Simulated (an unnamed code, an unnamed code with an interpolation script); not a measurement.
# Settings in Wannier-interpolated G0W0: WS2 (Tungstenite)

Aim: vary the Wannier model and the GW settings for WS2 (Tungstenite) and see what the interpolated bands lose.

Main program and level: unnamed code; maximally localised Wannier functions, LDA, plane waves, PAW; PAW set soft_1.

The database entry behind the starting cell differs from later determinations by our own check (an axis about 1.4 % long against later determinations), so it need not match the best structure at ambient conditions.

### 1. The structure

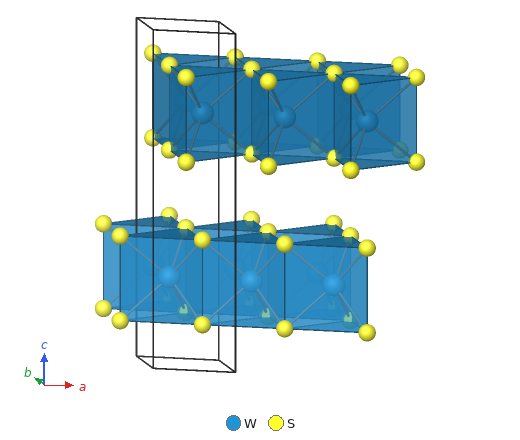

The cell as given, slightly off an axis (tungsten blue, sulfur yellow). 3×2×1 cells are drawn. Some periodic images of atoms are drawn too.

As a file:

```cif
data_structure
_symmetry_space_group_name_H-M 'P6_3/mmc'
_symmetry_Int_Tables_number 194
_cell_length_a 3.1800
_cell_length_b 3.1800
_cell_length_c 12.5000
_cell_angle_alpha 90.000
_cell_angle_beta 90.000
_cell_angle_gamma 120.000
_cell_volume 109.47
loop_
_atom_site_label
_atom_site_type_symbol
_atom_site_symmetry_multiplicity
_atom_site_Wyckoff_symbol
_atom_site_fract_x
_atom_site_fract_y
_atom_site_fract_z
_atom_site_occupancy
W1 W 2 c 0.33333 0.66667 0.25000 1
S1 S 4 f 0.33333 0.66667 0.62500 1
```

The cell and positions come from the Crystallography Open Database and are kept as given unless a step says otherwise. Spin-orbit coupling is left out unless a step names it.

### 2. Wannier model on 12×12×4

Localised functions give a small Hamiltonian that interpolates between mesh points at no cost.

Input file input.yaml:

```yaml
crystal:
  lattice:
    - [3.18, 0.0, 0.0]
    - [-1.59, 2.753960784, 0.0]
    - [0.0, 0.0, 12.5]
  atoms:
    - { symbol: W, position: [0.3333333333, 0.6666666667, 0.25] }
    - { symbol: W, position: [0.6666666667, 0.3333333333, 0.75] }
    - { symbol: S, position: [0.3333333333, 0.6666666667, 0.625] }
    - { symbol: S, position: [0.6666666667, 0.3333333333, 0.125] }
    - { symbol: S, position: [0.3333333333, 0.6666666667, 0.875] }
    - { symbol: S, position: [0.6666666667, 0.3333333333, 0.375] }
kpoints:
  mp_grid: { grid: [6, 6, 2] }
hamiltonian:
  xc: lda
  pseudopotentials: { kind: paw, paw: { folder: soft_1 }, xc_functional: pbe }
scf:
  occupations: { method: fixed }
  n_extra_bands: 58
output:
  wannier:
    kmesh: [12, 12, 4]
    projections: [{ species: S, l: p, shell: 3 }, { species: W, l: d, shell: 5 }]
    minimise: true
    write_hr: true
    seedname: w
    conv_tol: 1.0e-06
    max_iter: 20000
    stability_check: false
    disentanglement:
      window: [3.31, 16.87]
      frozen_window: [3.31, 13.21]
      conv_tol: 1.0e-08
```

Command:

```bash
$ dft run input.yaml --threads 3 --pin off --max-ram 92160MiB --backend cuda --events-out ev --progress --plain --runs-dir out --devices 1 --max-vram 13GiB
```

Numbers of over 12 decimals in the logs are rounded to 6 here.

Output:

```text
scf.n_extra_bands = 58 over 26 filled bands (N_el = 52.0): the run solves 84 bands
GPUs: using 1 of 1 available (devices: 1).
Engine: dft, x86_64-unknown-linux-gnu
Pseudopotentials: kind: paw
Pseudopotential: W, paw, valence charge 14, recommended cutoff 420 eV (normal), soft_1/W.paw
Pseudopotential: S, paw, valence charge 6, recommended cutoff 420 eV (normal), soft_1/S.paw
Functional definition: SPW92
  exchange = slater_x
  correlation = pw_c
device memory: the entry about to start is reckoned to put 3.5 GiB on a device that reports 62.7 GiB free (of which the cap on the GPU budget leaves the run 13.0 GiB)
GPU FFT provider: cuFFT
GPU libraries: cuBLAS 13.8.2, cuFFT 12.4.0, cuSOLVER 12.3.4
Crystal: 6 atoms, lattice volume = 109.470 Å³
Basis set: ecut = 420 eV, 2129 PW (Γ)
Bands: 84, of which v1, the nominal top of the filled ones, is band 26 counted from 1 (25 counted from 0)
Symmetry: 24 space group operations
Space group: P63/mmc (ITA 194), of the structure as read, at distance tolerance 4.8e-5 Å
k-points: 14 of 72
Non-local potential: W, projectors of the file, l = 0: 3, l = 1: 2, l = 2: 2, l = 3: 1
Non-local potential: S, projectors of the file, l = 0: 2, l = 1: 2, l = 2: 1
PAW form: soft (Blöchl's): semilocal exchange-correlation on the pseudo side does not see the compensation charge
PAW frozen core: W, regenerated for the run's functional, and the local potential with it (the file was generated under x = pbe(κ = 0.804, μ = 0.219515), c = pbe(β = 0.066725))
PAW frozen core: S, regenerated for the run's functional, and the local potential with it (the file was generated under x = pbe(κ = 0.804, μ = 0.219515), c = pbe(β = 0.066725))
PAW one-centre angular grid: W, 590 points (default); XC on 64 Gauss nodes
PAW one-centre angular grid: S, 110 points (default); XC on 64 Gauss nodes
Initial density: superposition of atomic densities (chi_scale 0.1, normalization cell, long waves kept (reshape's long-wave potential 0.03 eV rms))
Initial wavefunctions: pseudopotential atomic-orbital guess
GPU buffer pool allocated for 51840 grid points (all kernels)
GPU transforms: local potential and band sums: pruned to the plane-wave sphere, on 24×24×90
Functional: x = slater, c = lda
SCF iter   1: F=—  HF=-23745.906191 eV  |F-HF|=—  |Δ(HF+E_count)|=         —  Δρ=3.93e-2  dr2=3.02e0  ethr=3.10e-3  ⟨swp⟩=4.8  Hψ=4318  notcnv=0  defer=760
preconditioner: auto → Resta (q_TF=auto, 2.410 Å⁻¹)  ε∞=1.9  [insulator: Δε(μ)=0.775 eV  Ē_g=21.992 eV  n_scr=26 (ndim 8)  ℏωp=21.3 eV  f_vac=0.004  ε∞_Penn≈1.9]
SCF iter   2: F=—  HF=-23745.098117 eV  |F-HF|=—  |Δ(HF+E_count)|=   8.08e-1  Δρ=2.16e-2  dr2=5.35e-1  ethr=3.10e-3  ⟨swp⟩=1.9  Hψ=1390  notcnv=0  defer=770
[...]
E_local      = -3566.617362  (includes V_loc(G=0)·N_el)
  E_nonlocal   = 103.587719
  E_hartree    = 1476.539640
  E_xc         = -885.224246
  E_vxc        = -795.771868  (∫ρ·V_xc dr)
  E_paw        = -18956.325586  (= ΣΔE_a)
  E_vpaw       = -375.337769  (= ΣTr[D̂ρ^β])
  E_aug_tail   = 0.000307  (compensation charges beyond the density's cutoff)
  E_ewald      = -3187.763116
  E_core_change = 1.179289  (= ΣΔE_core)
  E_smearing   = -0.000000  (= −TS)
  E_closure    = 0.000000  (closes the sum)
  Σ components = -23744.967226   (vs F -23744.967226, Δ=0.00e0)
--- Band table (eV; the first three rows and the last of 14) ---
  k-point 0: bands = [... 22 lower, 8.6804, 9.4215, 9.7934, 10.9400, 13.1679, 13.1679, 13.1757, 13.1757, ... 54 higher]
  k-point 1: bands = [... 22 lower, 8.6592, 8.6592, 10.6342, 10.6342, 13.1651, 13.1651, 13.1651, 13.1651, ... 54 higher]
  k-point 2: bands = [... 22 lower, 8.6451, 9.5129, 9.7333, 10.1259, 12.4627, 12.9256, 12.9845, 13.1234, ... 54 higher]
  k-point 13: bands = [... 22 lower, 7.9425, 7.9425, 10.2569, 10.2569, 12.0702, 12.0702, 13.4999, 13.4999, ... 54 higher]
Wannier search: line search 1 of at most 20000: gauge-dependent spread (as the search counts it) 3.7743033 Å², largest recent change 1.8e-1 Å² against conv_tol 1.0e-6 Å², 0 stops escaped
Wannier search: line search 100 of at most 20000: gauge-dependent spread (as the search counts it) 3.1817628 Å², largest recent change 5.0e-6 Å² against conv_tol 1.0e-6 Å², 0 stops escaped
Wannier search: line search 200 of at most 20000: gauge-dependent spread (as the search counts it) 3.1812730 Å², largest recent change 5.8e-6 Å² against conv_tol 1.0e-6 Å², 0 stops escaped
Wannier search: line search 300 of at most 20000: gauge-dependent spread (as the search counts it) 3.1808079 Å², largest recent change 4.8e-6 Å² against conv_tol 1.0e-6 Å², 0 stops escaped
Wannier search: line search 400 of at most 20000: gauge-dependent spread (as the search counts it) 3.1803628 Å², largest recent change 4.4e-6 Å² against conv_tol 1.0e-6 Å², 0 stops escaped
Wannier search: line search 500 of at most 20000: gauge-dependent spread (as the search counts it) 3.1799345 Å², largest recent change 4.9e-6 Å² against conv_tol 1.0e-6 Å², 0 stops escaped
Wannier search: line search 600 of at most 20000: gauge-dependent spread (as the search counts it) 3.1795299 Å², largest recent change 4.2e-6 Å² against conv_tol 1.0e-6 Å², 0 stops escaped
Wannier search: line search 700 of at most 20000: gauge-dependent spread (as the search counts it) 3.1791446 Å², largest recent change 3.8e-6 Å² against conv_tol 1.0e-6 Å², 0 stops escaped
[...]
Wannier search: line search 2300 of at most 20000: gauge-dependent spread (as the search counts it) 3.1752222 Å², largest recent change 1.6e-6 Å² against conv_tol 1.0e-6 Å², 0 stops escaped
Wannier search: line search 2400 of at most 20000: gauge-dependent spread (as the search counts it) 3.1750862 Å², largest recent change 1.4e-6 Å² against conv_tol 1.0e-6 Å², 0 stops escaped
Wannier search: line search 2500 of at most 20000: gauge-dependent spread (as the search counts it) 3.1749593 Å², largest recent change 1.3e-6 Å² against conv_tol 1.0e-6 Å², 0 stops escaped
Wannier search: line search 2600 of at most 20000: gauge-dependent spread (as the search counts it) 3.1748398 Å², largest recent change 1.3e-6 Å² against conv_tol 1.0e-6 Å², 0 stops escaped
[key lines of the parts left out:]
SCF converged after 8 iterations
Free energy (F): -23744.967226 eV
Fermi energy:    10.940033 eV
```

Elapsed: 66 s, on 1 × NVIDIA H100 80GB HBM3 (shared by 6 runs) with 3 threads of AMD EPYC 7R13 (Zen 3), shared host; peak memory 1.5 GiB; 70 s of CPU time.

This step gave:

```
gauge-invariant spread     : 41.27 Å²
diagonal spread            : 0.09955 Å²
off-diagonal spread        : 3.075 Å²
total spread               : 44.45 Å²
least projectability       : 0.4311
localisation steps         : 2666
disentanglement steps      : 57
r.m.s. interpolation error : 3.47e-4 eV
r.m.s. error near the gap  : 5.55e-4 eV
```

Near the gap the model misses directly solved bands by 0.6 meV r.m.s. and by 4 meV at most in the window tested. This tests the starting bands, not the corrections carried with them.

### 3. Wannier model on 6×6×2

input.yaml: that of step 2 with these lines changed.

```diff
@@ -22,3 +22,3 @@
   wannier:
-    kmesh: [12, 12, 4]
+    kmesh: [6, 6, 2]
     projections: [{ species: S, l: p, shell: 3 }, { species: W, l: d, shell: 5 }]
```

Output:

```text
[...]
GPUs: using 1 of 1 available (devices: 1).
[...]
GPU FFT provider: cuFFT
GPU libraries: cuBLAS 13.8.2, cuFFT 12.4.0, cuSOLVER 12.3.4
Crystal: 6 atoms, lattice volume = 109.470 Å³
Basis set: ecut = 420 eV, 2129 PW (Γ)
Bands: 84, of which v1, the nominal top of the filled ones, is band 26 counted from 1 (25 counted from 0)
Symmetry: 24 space group operations
[...]
k-points: 14 of 72
[...]
GPU buffer pool allocated for 51840 grid points (all kernels)
[...]
SCF iter   1: F=—  HF=-23745.906191 eV  |F-HF|=—  |Δ(HF+E_count)|=         —  Δρ=3.93e-2  dr2=3.02e0  ethr=3.10e-3  ⟨swp⟩=4.8  Hψ=4318  notcnv=0  defer=760
[...]
SCF iter   8: F=-23744.967226 eV  HF=-23744.967226 eV  |F-HF|=2.26e-9  |Δ(HF+E_count)|=   9.68e-8  Δρ=2.09e-6  dr2=3.94e-9  ethr=1.92e-10  ⟨swp⟩=12.7  Hψ=8747  notcnv=0
SCF 1 converged in 8 iterations: F = -23744.967226 eV  dr2 = 3.94e-9
[...]
NSCF: frozen V_eff on 14 k-points
[...]
SCF converged after 8 iterations
Free energy (F): -23744.967226 eV
[...]
Internal energy: -23744.967226 eV  (E = F + TS)
E sigma→0 (E₀):  -23744.967226 eV
Fermi energy:    10.940033 eV
[...]
--- Band table (eV; the first three rows and the last of 14) ---
  k-point 0: bands = [... 22 lower, 8.6804, 9.4215, 9.7934, 10.9400, 13.1679, 13.1679, 13.1757, 13.1757, ... 54 higher]
  k-point 1: bands = [... 22 lower, 8.6592, 8.6592, 10.6342, 10.6342, 13.1651, 13.1651, 13.1651, 13.1651, ... 54 higher]
  k-point 2: bands = [... 22 lower, 8.6451, 9.5129, 9.7333, 10.1259, 12.4627, 12.9256, 12.9845, 13.1234, ... 54 higher]
  k-point 13: bands = [... 22 lower, 7.9425, 7.9425, 10.2569, 10.2569, 12.0702, 12.0702, 13.4999, 13.4999, ... 54 higher]
[...]
WARN: <dir> 448 periodic images of 416 elements of H(R) lie 4.88e-4 to 1.95e-3 Å beyond their element's nearest image, near the 9.77e-4 Å window within which an element is shared among its images; whether they share it moves the interpolated H(k) by 1.3e-2 eV (Frobenius norm, root mean square over the Brillouin zone); at the model's own mesh points H(k) does not change
```

The job ended after 18 s (1 × NVIDIA H100 80GB HBM3 (shared by 6 runs) with 3 threads; peak memory 0.98 GiB; 16 s of CPU time).

Numbers from this step:

| Quantity | Value |
| --- | --- |
| gauge-invariant spread | 38.12 Å² |
| diagonal spread | 0.08980 Å² |
| off-diagonal spread | 3.162 Å² |
| total spread | 41.37 Å² |
| least projectability | 0.4330 |
| localisation steps | 440 |
| disentanglement steps | 21 |
| r.m.s. interpolation error | 0.007612 eV |
| r.m.s. error near the gap | 0.01095 eV |

Near the gap the model misses directly solved bands by 10.9 meV r.m.s. and by 64 meV at most in the window tested. This tests the starting bands, not the corrections carried with them.

Frozen up to 2.27 eV; above it the model need not follow the bands. Electronic bands along the path, in eV, zero at the valence-band top; v1 is the highest filled band, c1 the lowest empty one:

| point | v4 | v3 | v2 | v1 | c1 | c2 | c3 | c4 |
| --- | --- | --- | --- | --- | --- | --- | --- | --- |
| Γ | -2.26 | -1.52 | -1.15 | 0.00 | 2.23 | 2.23 | 2.24 | 2.24 |
| M | -1.97 | -1.81 | -1.66 | -1.50 | 2.15 | 2.19 | 2.55 | 2.73 |
| K | -2.86 | -2.86 | -0.76 | -0.59 | 1.13 | 1.13 | 2.07 | 3.21 |
| Γ | -2.26 | -1.52 | -1.15 | 0.00 | 2.23 | 2.23 | 2.24 | 2.24 |
| A | -2.28 | -2.28 | -0.31 | -0.31 | 2.23 | 2.23 | 2.23 | 2.23 |
| L | -1.89 | -1.89 | -1.56 | -1.56 | 2.17 | 2.17 | 2.65 | 2.65 |
| H | -3.00 | -3.00 | -0.68 | -0.68 | 1.13 | 1.13 | 2.56 | 2.56 |
| A | -2.28 | -2.28 | -0.31 | -0.31 | 2.23 | 2.23 | 2.23 | 2.23 |
| jump to L | -1.89 | -1.89 | -1.56 | -1.56 | 2.17 | 2.17 | 2.65 | 2.65 |
| M | -1.97 | -1.81 | -1.66 | -1.50 | 2.15 | 2.19 | 2.55 | 2.73 |
| jump to H | -3.00 | -3.00 | -0.68 | -0.68 | 1.13 | 1.13 | 2.56 | 2.56 |
| K | -2.86 | -2.86 | -0.76 | -0.59 | 1.13 | 1.13 | 2.07 | 3.21 |

The same for Kohn-Sham, solved directly:

| point | v4 | v3 | v2 | v1 | c1 | c2 | c3 | c4 |
| --- | --- | --- | --- | --- | --- | --- | --- | --- |
| Γ | -2.26 | -1.52 | -1.15 | 0.00 | 2.23 | 2.23 | 2.24 | 2.24 |
| M | -1.97 | -1.81 | -1.66 | -1.50 | 2.15 | 2.19 | 2.49 | 2.73 |
| K | -2.86 | -2.86 | -0.76 | -0.59 | 1.13 | 1.13 | 2.07 | 3.21 |
| Γ | -2.26 | -1.52 | -1.15 | 0.00 | 2.23 | 2.23 | 2.24 | 2.24 |
| A | -2.28 | -2.28 | -0.31 | -0.31 | 2.23 | 2.23 | 2.23 | 2.23 |
| L | -1.89 | -1.89 | -1.56 | -1.56 | 2.17 | 2.17 | 2.63 | 2.63 |
| H | -3.00 | -3.00 | -0.68 | -0.68 | 1.13 | 1.13 | 2.56 | 2.56 |
| A | -2.28 | -2.28 | -0.31 | -0.31 | 2.23 | 2.23 | 2.23 | 2.23 |
| L | -1.89 | -1.89 | -1.56 | -1.56 | 2.17 | 2.17 | 2.63 | 2.63 |
| M | -1.97 | -1.81 | -1.66 | -1.50 | 2.15 | 2.19 | 2.49 | 2.73 |
| H | -3.00 | -3.00 | -0.68 | -0.68 | 1.13 | 1.13 | 2.56 | 2.56 |
| K | -2.86 | -2.86 | -0.76 | -0.59 | 1.13 | 1.13 | 2.07 | 3.21 |

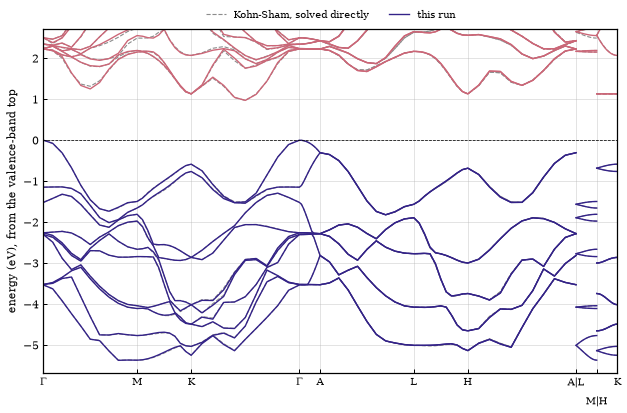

Electronic bands along the path; lines of filled and empty bands in two colours; dashed: Kohn-Sham, solved directly.

### 4. A faulty Wannier input

input.yaml: that of step 3 with these lines changed.

```diff
@@ -30,5 +30,2 @@
     stability_check: false
-    disentanglement:
-      window: [3.31, 16.87]
-      frozen_window: [3.31, 13.21]
-      conv_tol: 1.0e-08
+    disentanglement: { window: [3.31, 16.87] }
```

Output:

```text
[...]
GPUs: using 1 of 1 available (devices: 1).
[...]
GPU FFT provider: cuFFT
GPU libraries: cuBLAS 13.8.2, cuFFT 12.4.0, cuSOLVER 12.3.4
Crystal: 6 atoms, lattice volume = 109.470 Å³
Basis set: ecut = 420 eV, 2129 PW (Γ)
Bands: 84, of which v1, the nominal top of the filled ones, is band 26 counted from 1 (25 counted from 0)
Symmetry: 24 space group operations
[...]
k-points: 14 of 72
[...]
GPU buffer pool allocated for 51840 grid points (all kernels)
[...]
SCF iter   1: F=—  HF=-23745.906191 eV  |F-HF|=—  |Δ(HF+E_count)|=         —  Δρ=3.93e-2  dr2=3.02e0  ethr=3.10e-3  ⟨swp⟩=4.8  Hψ=4318  notcnv=0  defer=760
[...]
SCF iter   8: F=-23744.967226 eV  HF=-23744.967226 eV  |F-HF|=2.26e-9  |Δ(HF+E_count)|=   9.68e-8  Δρ=2.09e-6  dr2=3.94e-9  ethr=1.92e-10  ⟨swp⟩=12.7  Hψ=8747  notcnv=0
SCF 1 converged in 8 iterations: F = -23744.967226 eV  dr2 = 3.94e-9
[...]
SCF converged after 8 iterations
Free energy (F): -23744.967226 eV
[...]
Internal energy: -23744.967226 eV  (E = F + TS)
E sigma→0 (E₀):  -23744.967226 eV
Fermi energy:    10.940033 eV
[...]
--- Band table (eV; the first three rows and the last of 14) ---
  k-point 0: bands = [... 22 lower, 8.6804, 9.4215, 9.7934, 10.9400, 13.1679, 13.1679, 13.1757, 13.1757, ... 54 higher]
  k-point 1: bands = [... 22 lower, 8.6592, 8.6592, 10.6342, 10.6342, 13.1651, 13.1651, 13.1651, 13.1651, ... 54 higher]
  k-point 2: bands = [... 22 lower, 8.6451, 9.5129, 9.7333, 10.1259, 12.4627, 12.9256, 12.9845, 13.1234, ... 54 higher]
  k-point 13: bands = [... 22 lower, 7.9425, 7.9425, 10.2569, 10.2569, 12.0702, 12.0702, 13.4999, 13.4999, ... 54 higher]
[...]
```

Run time: 21 s. Hardware: 1 × NVIDIA H100 80GB HBM3 (shared by 6 runs) with 3 threads; peak memory 0.99 GiB; 23 s of CPU time.

This step gave:

* gauge-invariant spread: 37.87 Å²
* diagonal spread: 0.06845 Å²
* off-diagonal spread: 3.055 Å²
* total spread: 40.99 Å²
* least projectability: 0.4330
* localisation steps: 2300
* disentanglement steps: 50
* r.m.s. interpolation error: 0.02005 eV
* r.m.s. error near the gap: 0.01344 eV

No frozen window. The electronic bands at the labelled points (eV, zero at the valence-band top; v1 is the highest filled band, c1 the lowest empty one):

| point | v4 | v3 | v2 | v1 | c1 | c2 | c3 | c4 |
| --- | --- | --- | --- | --- | --- | --- | --- | --- |
| Γ | -2.26 | -1.52 | -1.15 | 0.02 | 2.23 | 2.23 | 2.24 | 2.24 |
| M | -1.97 | -1.81 | -1.65 | -1.50 | 2.15 | 2.19 | 2.56 | 2.74 |
| K | -2.86 | -2.86 | -0.76 | -0.59 | 1.13 | 1.13 | 2.07 | 3.21 |
| Γ | -2.26 | -1.52 | -1.15 | 0.02 | 2.23 | 2.23 | 2.24 | 2.24 |
| A | -2.28 | -2.28 | -0.30 | -0.30 | 2.23 | 2.23 | 2.23 | 2.23 |
| L | -1.89 | -1.89 | -1.56 | -1.56 | 2.17 | 2.17 | 2.65 | 2.65 |
| H | -3.00 | -3.00 | -0.68 | -0.68 | 1.13 | 1.13 | 2.56 | 2.56 |
| A | -2.28 | -2.28 | -0.30 | -0.30 | 2.23 | 2.23 | 2.23 | 2.23 |
| jump to L | -1.89 | -1.89 | -1.56 | -1.56 | 2.17 | 2.17 | 2.65 | 2.65 |
| M | -1.97 | -1.81 | -1.65 | -1.50 | 2.15 | 2.19 | 2.56 | 2.74 |
| jump to H | -3.00 | -3.00 | -0.68 | -0.68 | 1.13 | 1.13 | 2.56 | 2.56 |
| K | -2.86 | -2.86 | -0.76 | -0.59 | 1.13 | 1.13 | 2.07 | 3.21 |

The same for Kohn-Sham, solved directly:

(Unchanged from step 3.)

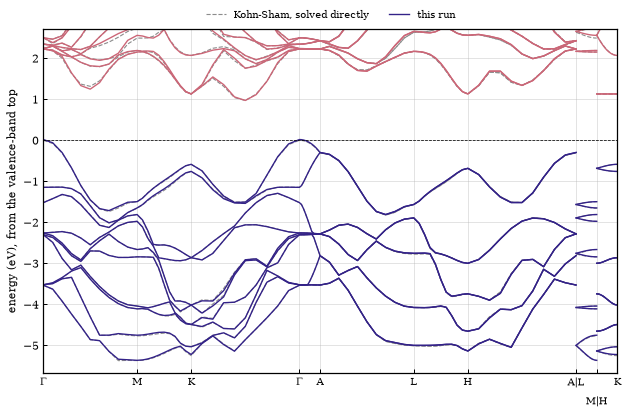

Electronic bands along the path; lines of filled and empty bands in two colours; dashed: Kohn-Sham, solved directly.

The fault put into this input: nothing frozen.

### 5. G0W0: 6×6×2 mesh, 456 empty bands, screening to 150 eV, PAW set soft_1 files

Now the one-shot GW correction: screening in the RPA, then the self-energy of the levels asked for.

This step: G0W0 on LDA, plane waves, PAW; PAW set soft_1.

input.yaml, the sections that differ from step 4:

```yaml
scf:
  occupations: { method: fixed }
gw:
  n_empty_bands: 456
  ecut_chi: 150.0
  qp_bands: [v14, c6]
  screening: { model: contour_deformation }
# crystal, kpoints, hamiltonian: as in step 4
# output: removed
```

Output:

```text
GPUs: using 1 of 1 available (devices: 1).
[...]
GPU FFT provider: cuFFT
GPU libraries: cuBLAS 13.8.2, cuFFT 12.4.0, cuSOLVER 12.3.4
Crystal: 6 atoms, lattice volume = 109.470 Å³
Basis set: ecut = 420 eV, 2129 PW (Γ)
Bands: 32, of which v1, the nominal top of the filled ones, is band 26 counted from 1 (25 counted from 0)
Symmetry: 24 space group operations
[...]
k-points: 14 of 72
[...]
0    20      8.6380   -20.2373     1.5346   -18.5295  0.7484     8.4642     8.4648  root
[...]
13    29     13.4999   -11.9001    -4.6621   -17.0685  0.7588    14.0118    14.0063  root
    13    30     13.4999   -11.9001    -4.6621   -17.0685  0.7588    14.0118    14.0063  root
    13    31     14.2863   -14.8352    -5.2176   -20.4930  0.7102    14.7350    14.7264  root
    13    32     14.2863   -14.8352    -5.2176   -20.4930  0.7102    14.7350    14.7264  root
[key lines of the parts left out:]
SCF converged after 8 iterations
Free energy (F): -23744.967226 eV
Fermi energy:    10.940062 eV
```

Wall time 2.2 min (1 × NVIDIA H100 80GB HBM3 (shared by 6 runs) with 3 threads); peak memory 1.6 GiB; 3.6 min of CPU time.

The G0W0 gap on the mesh is 1.402 eV.

[end of part 1 of 2]

[Paths, hosts, dates, memory and timing lines, banners, echoed tables and standing remarks are left out of the program output.]

[Logs are printed without paths, hosts, clocks, repeated set-up lines and the standing remarks that a program may print on its own settings, such as how far it seeks lower states.]

[Runs of the session that timed out or met a known fault of the program may be left out.]

[Hosts, paths, dates, database ids (printed as entryN), source tags and the programs' standing remarks are cut or masked in the printed files.]
